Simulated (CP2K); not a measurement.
# C2H4S (thiirane) at PBE/TZV2P-MOLOPT-PBE-GTH (core potential)

Aim: the vertical ionisation energy of C2H4S (thiirane) at PBE/TZV2P-MOLOPT-PBE-GTH (core potential), from 2 runs. 

The results are computed with CP2K 2026.2.

1 further run of the same task is left out (set aside as unsound or not needed).

**Experimental background.**

NIST CCCBDB quotes, for the gas: dipole moment 1.85 D.

The results are compared with them further down.

### 1 The molecule

C2H4S has 7 atoms, charge 0, and is taken as a singlet. As SMILES, `C1CS1`. The coordinates come from a PBE0-D4/def2-TZVP relaxation.

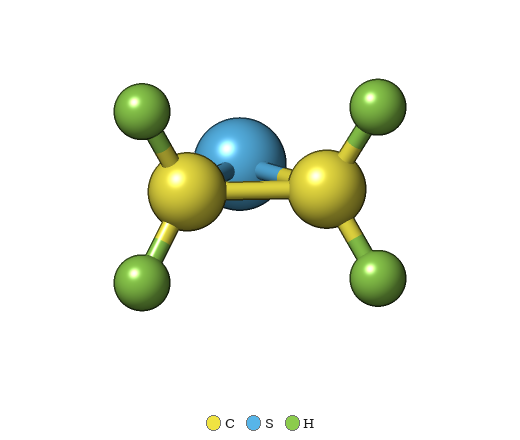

Viewed from a chosen angle; carbon yellow, sulfur blue, hydrogen green.

### 2 A single-point energy at PBE/TZV2P-MOLOPT-PBE-GTH (core potential)

Input file molecule.xyz:

```xyz
7

C     -0.515770     0.123480    -0.520180
C      0.600760    -0.036080     0.435470
S     -0.898110    -0.923600     0.895080
H     -0.448740    -0.388430    -1.473330
H     -1.032050     1.076250    -0.547280
H      0.855300     0.806520     1.068140
H      1.438610    -0.658150     0.142080
```

Input file molecule.inp:

```
&GLOBAL
  PROJECT_NAME molecule
  RUN_TYPE ENERGY
  PRINT_LEVEL MEDIUM
&END GLOBAL

&FORCE_EVAL
  METHOD QUICKSTEP
  &DFT
    BASIS_SET_FILE_NAME BASIS_MOLOPT_UZH
    POTENTIAL_FILE_NAME POTENTIAL_UZH
    CHARGE 0
    MULTIPLICITY 1
    &QS
      METHOD GPW
      EPS_DEFAULT 1.0E-10
    &END QS
    &MGRID
      CUTOFF 400
      REL_CUTOFF 50
      NGRIDS 4
    &END MGRID
    &POISSON
      PERIODIC NONE
      POISSON_SOLVER MULTIPOLE
    &END POISSON
    &SCF
      SCF_GUESS ATOMIC
      EPS_SCF 1.0E-06
      MAX_SCF 100
      ADDED_MOS 3
      &DIAGONALIZATION
        ALGORITHM STANDARD
      &END DIAGONALIZATION
      &MIXING
        METHOD DIRECT_P_MIXING
        ALPHA 0.4
      &END MIXING
    &END SCF
    &XC
      &XC_FUNCTIONAL PBE
      &END XC_FUNCTIONAL
    &END XC
    &PRINT
      &MOMENTS
        PERIODIC F
        REFERENCE COM
        MAX_MOMENT 1
      &END MOMENTS
      &MO ON
        ENERGIES T
        OCCUPATION_NUMBERS T
        NDIGITS 6
        &EACH
          QS_SCF 0
        &END EACH
        ADD_LAST NUMERIC
      &END MO
      &HIRSHFELD OFF
      &END HIRSHFELD
    &END PRINT
  &END DFT
  &SUBSYS
    &CELL
      ABC [angstrom] 9.5 9 9.5
      PERIODIC NONE
    &END CELL
    &TOPOLOGY
      COORD_FILE_NAME molecule.xyz
      COORD_FILE_FORMAT XYZ
      &CENTER_COORDINATES
      &END CENTER_COORDINATES
    &END TOPOLOGY
    &KIND C
      BASIS_SET TZV2P-MOLOPT-PBE-GTH-q4
      POTENTIAL GTH-PBE-q4
    &END KIND
    &KIND S
      BASIS_SET TZV2P-MOLOPT-PBE-GTH-q6
      POTENTIAL GTH-PBE-q6
    &END KIND
    &KIND H
      BASIS_SET TZV2P-MOLOPT-PBE-GTH-q1
      POTENTIAL GTH-PBE-q1
    &END KIND
  &END SUBSYS
&END FORCE_EVAL
```

The run is started by

```console
$ OMP_NUM_THREADS=1 cp2k.psmp -i molecule.inp > molecule.out 2>&1
```

The log of the run:

```text
CP2K| version string:                                       CP2K version 2026.2
[...]
 GLOBAL| Method name                                                        CP2K
[...]
 GLOBAL| Run type                                                         ENERGY
[...]
 DFT| Spin restricted Kohn-Sham (RKS) calculation                            RKS
 DFT| Multiplicity                                                             1
[...]
 DFT| Charge                                                                   0
[...]
 FUNCTIONAL| PBE:
 QS| Method:                                                                 GPW
[...]
 QS| Density cutoff [a.u.]:                                                200.0
[...]
 QS| Relative density cutoff [a.u.]:                                        25.0
[...]
                             - Atoms:                                          7
[...]
                             - Spherical basis functions:                    143
[...]
 Number of electrons:                                                         18
[...]
     1 P_Mix/Diag. 0.40E+00    0.8     0.74337031       -23.7033919983 -2.37E+01
[...]
    14 DIIS/Diag.  0.33E-06    0.9     0.00000035       -23.9337761648 -4.76E-13
  *** SCF run converged in    14 steps ***
[...]
  Overlap energy of the core charge distribution:               0.00000154622075
  Self energy of the core charge distribution:                -56.46158103300314
  Core Hamiltonian energy:                                     15.75581444494281
  Hartree energy:                                              23.93790832986276
  Exchange-correlation energy:                                 -7.16591945283899
  Total energy:                                               -23.93377616481581
[...]
                     Mulliken Population Analysis
 #  Atom  Element  Kind  Atomic population                           Net charge
       1     C        1          3.785037                              0.214963
       2     C        1          3.785334                              0.214666
       3     S        2          6.394586                             -0.394586
       4     H        3          1.008910                             -0.008910
       5     H        3          1.008493                             -0.008493
       6     H        3          1.008651                             -0.008651
       7     H        3          1.008989                             -0.008989
 # Total charge                             18.000000                 -0.000000
[...]
  Dipole moment [Debye]
    X=  0.1032041E+01 Y=  0.1072231E+01 Z= -0.1031266E+01  Total=      1.8106070
 ENERGY| Total FORCE_EVAL ( QS ) energy [hartree]            -23.933776164815807
[...]
```

It took 14 s on 1 thread of Arm Neoverse V2, shared host; peak memory 0.72 GiB.

### 3 The doublet cation, same level

Input file calc.inp:

```
&GLOBAL
  PROJECT_NAME calc
  RUN_TYPE ENERGY
  PRINT_LEVEL MEDIUM
&END GLOBAL
&FORCE_EVAL
  METHOD QUICKSTEP
  &DFT
    BASIS_SET_FILE_NAME BASIS_MOLOPT_UZH
    POTENTIAL_FILE_NAME POTENTIAL_UZH
    CHARGE 1
    MULTIPLICITY 2
    UNRESTRICTED_KOHN_SHAM T
    # Quickstep
    &QS
      METHOD GPW
      EPS_DEFAULT 1.0E-10
    &END QS
    &MGRID
      CUTOFF 400
      REL_CUTOFF 50
      NGRIDS 4
    &END MGRID
    # no periodic images
    &POISSON
      PERIODIC NONE
      POISSON_SOLVER MULTIPOLE
    &END POISSON
    &SCF
      SCF_GUESS ATOMIC
      EPS_SCF 1.0E-06
      MAX_SCF 50
      &OT
        MINIMIZER DIIS
        PRECONDITIONER FULL_ALL
      &END OT
      &OUTER_SCF
        EPS_SCF 1.0E-06
        MAX_SCF 5
      &END OUTER_SCF
    &END SCF
    # exchange and correlation
    &XC
      &XC_FUNCTIONAL PBE
      &END XC_FUNCTIONAL
    &END XC
    &PRINT
      &MOMENTS
        PERIODIC F
        REFERENCE COM
        MAX_MOMENT 1
      &END MOMENTS
      &MO_CUBES
        NLUMO 1
        NHOMO -1
        WRITE_CUBE F
      &END MO_CUBES
      &HIRSHFELD OFF
      &END HIRSHFELD
    &END PRINT
  &END DFT
  &SUBSYS
    # box in angstrom
    &CELL
      ABC 9.5 9 9.5
      PERIODIC NONE
    &END CELL
    &COORD
      SCALED T
      C    0.42431053   0.50523944   0.46657000
      C    0.54184000   0.48751056   0.56716474
      S    0.38406421   0.38889722   0.61554474
      H    0.43136632   0.44836056   0.36623842
      H    0.36996526   0.61110278   0.46371737
      H    0.56863368   0.58113278   0.63376158
      H    0.63003474   0.41839167   0.53628158
    &END COORD
    &KIND C
      BASIS_SET TZV2P-MOLOPT-PBE-GTH-q4
      POTENTIAL GTH-PBE-q4
    &END KIND
    &KIND S
      BASIS_SET TZV2P-MOLOPT-PBE-GTH-q6
      POTENTIAL GTH-PBE-q6
    &END KIND
    &KIND H
      BASIS_SET TZV2P-MOLOPT-PBE-GTH-q1
      POTENTIAL GTH-PBE-q1
    &END KIND
  &END SUBSYS
&END FORCE_EVAL
```

The run is started by

```console
$ OMP_NUM_THREADS=1 cp2k.psmp -i calc.inp > calc.out 2>&1
```

The log of the run, cut to the lines that bear on the results:

```text
CP2K| version string:                                       CP2K version 2026.2
[...]
 GLOBAL| Method name                                                        CP2K
[...]
 GLOBAL| Run type                                                         ENERGY
[...]
 DFT| Spin unrestricted (spin-polarized) Kohn-Sham calculation               UKS
 DFT| Multiplicity                                                             2
[...]
 DFT| Charge                                                                   1
[...]
 FUNCTIONAL| PBE:
 QS| Method:                                                                 GPW
[...]
 QS| Density cutoff [a.u.]:                                                200.0
[...]
 QS| Relative density cutoff [a.u.]:                                        25.0
[...]
                             - Atoms:                                          7
[...]
                             - Spherical basis functions:                    143
[...]
 Number of electrons:                                                          9
[...]
     1 OT DIIS     0.15E+00    1.4     0.10423851       -20.9171781368 -2.09E+01
[...]
    37 OT DIIS     0.15E+00    1.6     0.00000085       -23.6088285153 -4.33E-10
  *** SCF run converged in    37 steps ***
[...]
  Overlap energy of the core charge distribution:               0.00000154622023
  Self energy of the core charge distribution:                -56.46158103300314
  Core Hamiltonian energy:                                     15.46582138170637
  Hartree energy:                                              24.25627662653996
  Exchange-correlation energy:                                 -6.86934703677242
  Total energy:                                               -23.60882851530900
[...]
                     Mulliken Population Analysis
 #  Atom  Element  Kind  Atomic population (alpha,beta) Net charge  Spin moment
       1     C        1         1.878469     1.884551     0.236981    -0.006082
       2     C        1         1.878507     1.884527     0.236966    -0.006020
       3     S        2         3.323318     2.398560     0.278122     0.924758
       4     H        3         0.479941     0.458113     0.061946     0.021828
[...]
  Dipole moment [Debye]
    X=  0.7512748E+00 Y=  0.7765500E+00 Z= -0.7476033E+00  Total=      1.3139080
[...]
 HOMO - LUMO gap [eV] :    2.658200
 ENERGY| Total FORCE_EVAL ( QS ) energy [hartree]            -23.608828515308996
[...]
```

Wall time 60 s (1 thread of Arm Neoverse V2, shared host); peak memory 0.92 GiB.

### 4 Results

Level: PBE/TZV2P-MOLOPT-PBE-GTH (core potential).

```
                                          quantity         value
                       singlet C2H4S: total energy  -23.93378 Eh
                      singlet C2H4S: dipole moment        1.81 D
                        singlet C2H4S: HOMO energy      -5.25 eV
                        singlet C2H4S: LUMO energy      -0.65 eV
                      singlet C2H4S: HOMO–LUMO gap       4.60 eV
                      doublet cation: total energy  -23.60883 Eh
doublet cation: HOMO energy (highest over α and β)     -14.30 eV
 doublet cation: LUMO energy (lowest over α and β)     -12.30 eV
                              doublet cation: ⟨S²⟩         0.756
vertical ionisation energy (to the doublet cation)      8.842 eV
```

In words: Removing an electron at fixed nuclei costs 8.84 eV (853 kJ/mol). The negative HOMO energy of the first species, 5.25 eV, lies 3.59 eV below that difference. At PBE/TZV2P-MOLOPT-PBE-GTH: The measured dipole moment is 1.85 D (NIST CCCBDB); the computed value is 0.04 D (2.1 %) too low.
